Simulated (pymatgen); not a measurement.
# Diffraction lines of CuAs₂O₄

CuAs₂O₄ is tetragonal, space group P4₂/mbc (No. 135). The X-ray powder pattern was calculated from the crystal structure from 5° to 50° for Cu Kα₁ radiation (1.5406 Å) (kinematic theory, neutral, spherical atoms, the atoms at rest). Lines under 0.5 % of the strongest are left out.

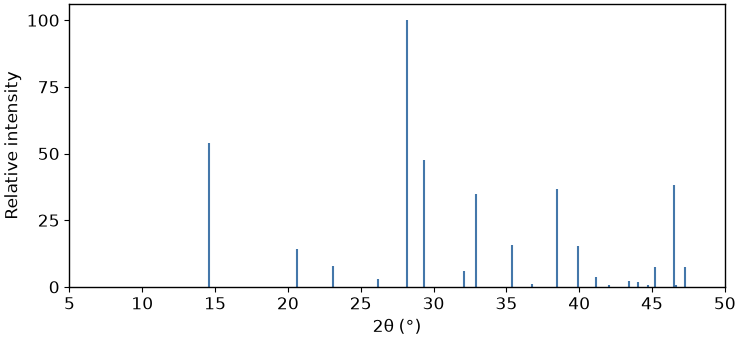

## Questions

1. How many lines reach a fifth of the strongest?
2. What d belongs to the highest line, at 2θ = 28.19°?
3. (110) stands at 14.57° and (002) at 32.09°. What are a and c of this tetragonal cell?
4. Where would the line at 29.38° stand with Cr Kα radiation (2.291 Å)?

## Answers

1. Six: at 14.6°, 28.2°, 29.4°, 32.9°, 38.5° and 46.5°.
2. d = λ / (2 sin θ) = 1.5406 / (2 × sin 14.095°) = 3.163 Å; the planes are (211).
3. (110) gives a = d√(h² + k²) = 6.075 × 1.414 = 8.59 Å; (002) gives c = 2d = 2 × 2.787 = 5.57 Å.
4. The spacing stays at 3.038 Å, so sin θ = 2.291 / (2 × 3.038) = 0.3771 and 2θ = 44.3°.

Cost of the run (pymatgen, X-ray powder pattern, CuAs2O4): 1.1 s of wall time on 1 thread of Arm Neoverse V2, shared host.
